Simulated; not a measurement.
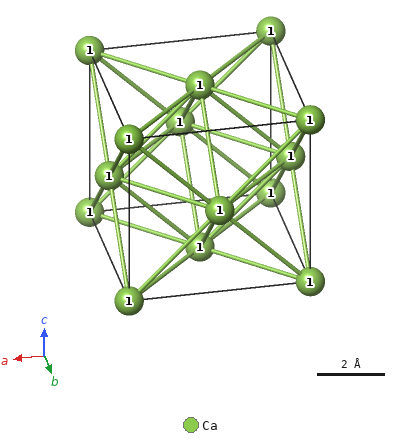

The structure (ball-and-stick view of the cell 4 times as large as that of the calculation, set on its symmetry axes, seen at an oblique angle; atoms are numbered from 1 in the order of the input).

# Single-point calculation, with input and output: Ca (charge −0.2)

- system: Ca (Fm-3m, 1 atom in the cell, total charge −0.2)
- method: DFT PBEsol, scalar-relativistic, plane waves, PAW, no spin polarisation

The structure derives from an entry of the Crystallography Open Database. Figures and captions count atoms from 1; the log counts them from 0 in places.

**The program's output**
```
Engine: dft, x86_64-unknown-linux-gnu
Pseudopotentials: kind: paw
Pseudopotential: Ca, paw, valence charge 10, recommended cutoff 420 eV (normal), Ca.paw
Functional definition: PBEsol
  exchange = pbesol_x
  correlation = pbesol_c
Crystal: 1 atoms, lattice volume = 43.632 Å³
Basis set: ecut = 420 eV, 869 PW (Γ), exchange–correlation on 54×54×54 points (8 copies of the dense FFT grid, shifted against one another)
Bands: 10, of which v1, the nominal top of the filled ones, is band 5 counted from 1 (4 counted from 0)
Symmetry: 48 space group operations
Space group: Fm-3m (ITA 225), of the structure as read, at distance tolerance 3.5e-5 Å
k-points: 47 of 1000
Non-local potential: Ca, projectors of the file, l = 0: 3, l = 1: 2, l = 2: 2
PAW form: soft (Blöchl's): semilocal exchange-correlation on the pseudo side does not see the compensation charge
PAW frozen core: Ca, regenerated for the run's functional, and the local potential with it (the file was generated under x = pbe(κ = 0.804, μ = 0.2195149727645171), c = pbe(β = 0.06672455060314922))
PAW one-centre angular grid: Ca, 110 points (default); XC on 64 Gauss nodes
Initial density: superposition of atomic densities (neutral atoms scaled as one to the charged cell's electrons: chi_scale 0, normalization atom), corrected by the library's trained network
Initial wavefunctions: pseudopotential atomic-orbital guess
Functional: x = pbesol(κ = 0.804, μ = 0.12345679012345678), c = pbesol(β = 0.046)
SCF iter   1: F=—  HF=-1792.981170 eV  |F-HF|=—  |Δ(HF+E_count)|=         —  Δρ=2.68e-2  dr2=3.81e-1  ethr=1.77e-3  ⟨swp⟩=6.3  Hψ=3724  notcnv=0
preconditioner: auto → none  [metal: Δε(μ)=0.017 eV  Ē_g=4.352 eV  σ=0.050 eV  W_gap=0.18  n_scr=8 (ndim 8)  ℏωp=8.3 eV  f_vac=0.000  D(μ)=2.06/eV (n_scr^D=14)  sad-step TF]
SCF iter   2: F=—  HF=-1792.839171 eV  |F-HF|=—  |Δ(HF+E_count)|=   1.42e-1  Δρ=1.20e-2  dr2=1.04e-1  ethr=1.77e-3  ⟨swp⟩=3.0  Hψ=1268  notcnv=0  defer=38
SCF iter   3: F=—  HF=-1792.788637 eV  |F-HF|=—  |Δ(HF+E_count)|=   5.05e-2  Δρ=2.00e-3  dr2=8.17e-4  ethr=1.02e-3  ⟨swp⟩=2.3  Hψ=884  notcnv=0  defer=38
SCF iter   4: F=—  HF=-1792.788474 eV  |F-HF|=—  |Δ(HF+E_count)|=   1.63e-4  Δρ=2.08e-4  dr2=6.74e-6  ethr=8.01e-6  ⟨swp⟩=2.0  Hψ=817  notcnv=0  defer=38
SCF iter   5: F=—  HF=-1792.788479 eV  |F-HF|=—  |Δ(HF+E_count)|=   4.92e-6  Δρ=2.66e-5  dr2=1.50e-7  ethr=6.61e-8  ⟨swp⟩=3.0  Hψ=720  notcnv=0  defer=36
SCF iter   6: F=-1792.788479 eV  HF=-1792.788479 eV  |F-HF|=3.91e-11  |Δ(HF+E_count)|=   6.16e-8  Δρ=4.45e-7  dr2=6.16e-11  ethr=9.80e-10  ⟨swp⟩=7.7  Hψ=2543  notcnv=0
SCF 1 converged in 6 iterations: F = -1792.788479 eV  dr2 = 6.16e-11
  greatest PAW one-centre occupation: 0.996 electrons in one spin orbital (limit 2), on the Ca atom at site 0 (counted from 0), in its partial waves of l = 0
SCF converged after 6 iterations
Free energy (F): -1792.788479 eV
Harris-Foulkes:  -1792.788479 eV  (|F-HF|=3.91e-11)
Internal energy: -1792.785509 eV  (E = F + TS)
E sigma→0 (E₀):  -1792.786994 eV
Entropy (-TS):   -0.002970 eV (-2.970 meV/atom)
Fermi energy:    4.660126 eV
--- Per-component energies (eV) ---
  E_band       = -177.347868
  E_kinetic    = 276.766687
  E_local      = -858.862641  (includes V_loc(G=0)·N_el)
  E_nonlocal   = 64.897180
  E_hartree    = 287.266010
  E_xc         = -135.441947
  E_vxc        = -169.757781  (∫ρ·V_xc dr)
  E_paw        = -836.838257  (= ΣΔE_a)
  E_vpaw       = -64.923553  (= ΣTr[D̂ρ^β])
  E_aug_tail   = -0.000006  (compensation charges beyond the density's cutoff)
  E_ewald      = -590.691329
  E_core_change = 0.118794  (= ΣΔE_core)
  E_smearing   = -0.002970  (= −TS)
  E_closure    = 0.000000  (closes the sum)
  E_deformation_potential = -1.986402  (in the stress; not in F)
  Σ components = -1792.788479   (vs F -1792.788479, Δ=0.00e0)
--- Forces (eV/Å), atoms counted from 1 ---
  atom   1  Ca     0.00000000     0.00000000     0.00000000
  max |Σ_I F_I| component: 6.57e-32 eV/Å
--- Stress (GPa, compression-positive) ---
       -3.562027       0.000000      -0.000000
        0.000000      -3.562027       0.000000
        0.000000       0.000000      -3.562027
  P = ⅓ Tr σ = -3.5620 GPa (-35.620 kbar)
--- Band table (eV; the first three rows and the last of 47) ---
  k-point 0: bands = ["-37.2962", "-18.2867", "-18.2867", "-18.2867", "0.5162", "6.8521", "6.8521", "6.8521", "7.9088", "7.9088"]
  k-point 1: bands = ["-37.2951", "-18.2989", "-18.2884", "-18.2884", "0.6823", "6.6711", "6.9130", "6.9130", "7.8568", "7.8568"]
  k-point 2: bands = ["-37.2921", "-18.3308", "-18.2928", "-18.2928", "1.1650", "6.2161", "6.9994", "6.9994", "7.8330", "7.8330"]
  k-point 46: bands = ["-37.2803", "-18.3807", "-18.3583", "-18.3340", "4.6515", "5.1563", "5.2345", "7.1728", "8.7642", "9.3610"]
--- Bader charges: 1 site ---
  site symbol  charge [e]  shift [e]
     0     Ca     -0.2000     0.0000
  estimated error of the sums over rays = 4.1e-7 e
```

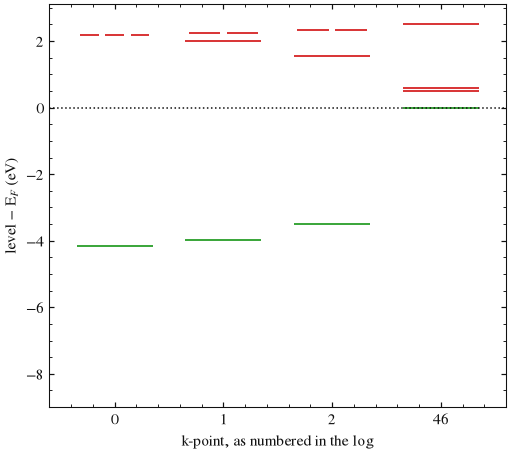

Kohn–Sham levels near the Fermi level (dotted) at the few k-points that the log prints; levels within 0.02 eV of each other stand side by side. The system is metallic on the full mesh.

This output came from the following input.

**The input**
```yaml
crystal:
  lattice:
    - [0.0, 2.7942, 2.7942]
    - [2.7942, 0.0, 2.7942]
    - [2.7942, 2.7942, 0.0]
  atoms:
    - { symbol: Ca, position: [0.0, 0.0, 0.0] }
total_charge: -0.2
basis:
  ecutwfc: 420
  fft_grid_basis: typed
kpoints:
  mp_grid: { grid: [10, 10, 10] }
hamiltonian:
  xc: pbesol
scf:
  occupations: { method: gaussian, width: 0.05 }
output:
  forces: true
  stress: true
  eigenvalues: true
  bader: true
  write_density: true
  volumetric_format: npy
```

Run as:
```bash
dft run input.yaml --threads 1 --pin off --max-ram 2560MiB --backend cpu --events-out ev --progress --plain --runs-dir out
```

**Key numbers**

| quantity | value |
| --- | --- |
| outcome | converged |
| space group (tolerance 0.01 Å) | Fm-3m (225) |
| electrons treated | 10.200 |
| free energy | −1792.7885 eV |
| Fermi energy | 4.660 eV |
| gap on the k-point mesh | none (metallic) |
| pressure | −3.56 GPa |
| largest force (length of the vector) | under 0.001 eV/Å |
| hardware | 1 thread of Intel Xeon (Granite Rapids), 192 GiB of memory available, shared host |
| wall time | 2.3 s |
| peak memory | 0.33 GiB |
